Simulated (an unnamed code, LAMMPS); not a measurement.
**What do other settings change for glassy 67P2O5-33BaO (mol %) (128 atoms)?**

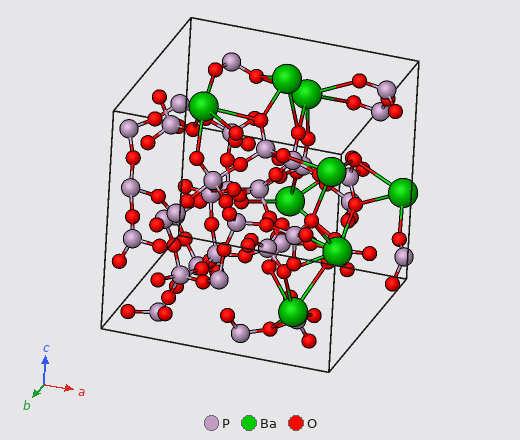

The cell (phosphorus pink, barium green, oxygen red). Bonds to atoms that aren't drawn are left out. Some periodic images of atoms are drawn too.

Density of this cell: 3.02 g/cm³. The cell holds 128 atoms: 32 P, 8 Ba and 88 O. Its edges and angles: a = 12.435 Å, b = 12.435 Å, c = 12.435 Å, α = 90.0°, β = 90.0°, γ = 90.0°. 128 atoms (32 P, 8 Ba, 88 O) placed at random at 3.04 g/cm³, melted at 4000 K for 10 ps at fixed volume with the Morse and Coulomb pair potential with partial charges (Pedone, Malavasi, Menziani, Cormack and Segre, J. Phys. Chem. B 110, 11780 (2006)). Quenched from 4000 K to 300 K at 200 K/ps and fixed volume, held 10 ps at zero pressure, then minimised at fixed cell.

Geometry: as in the input.

Reference run: Kohn-Sham DFT, PBE, PAW (set soft_2), plane waves (unnamed code), cutoff 420 eV, Γ point, fixed occupations.

```
r.m.s. force component                           : 1.347 eV/Å
pressure                                         : 1.441 GPa
gap (highest filled to lowest empty level) : 1.341 eV
SCF cycles                                       : 11
time                                             : 32 s on 8 threads of Arm Neoverse V2, shared host
```

**Question.** The same geometry is run again with each of these changes. How far do the results move, and how long does each run take?
- own harder PAW set (930 eV)
- functional BLYP
- k-mesh 2×2×2

Each row is set against the plane-wave reference (Kohn-Sham DFT, PBE, PAW (set soft_2), plane waves; r.m.s. force component 1.35 eV/Å). Energies are set beside the reference only for runs with its functional, potentials and electron count. Times are for 8 threads of Arm Neoverse V2, shared host. The reference's time includes grids, which some other runs skip.

| run | Δ force, r.m.s. (meV/Å) | share of r.m.s. force (%) | Δ energy (meV/atom) | Δ pressure (GPa) | Δ gap (eV) | cycles | time | host memory (GiB) |
| --- | --- | --- | --- | --- | --- | --- | --- | --- |
| reference | - | - | - | - | - | 11 | 32 s | 2.9 |
| own harder PAW set (930 eV) | 7.43 | 0.552 | - | -0.0216 | -0.0104 | 13 | 80 s | 8.7 |
| functional BLYP | 40.6 | 3.01 | - | 1.51 | 0.044 | 11 | 27 s | 2.9 |
| k-mesh 2×2×2 | 2.07 | 0.153 | -0.334 | 0.0057 | 0.0013 | 11 | 4.4 min | 12 |

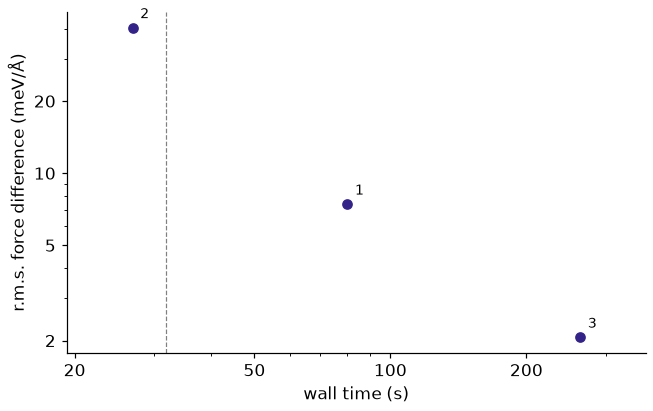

Force difference from the reference against wall time; the dashed line marks the reference's time. Points: 1 own harder PAW set (930 eV); 2 functional BLYP; 3 k-mesh 2×2×2.

Among the changes of functional, dispersion, potentials or spin set against this reference, functional BLYP moves the forces most, by 41 meV/Å r.m.s. (3.0 %). The setting k-mesh 2×2×2 changes forces by 2.1 meV/Å r.m.s. 

[Logs are printed without paths, hosts, clocks, repeated set-up lines and the standing remarks that a program may print on its own settings, such as how far it seeks lower states.]

[Hosts, paths, dates, database ids (printed as entryN), source tags and the programs' standing remarks are cut or masked in the printed files.]
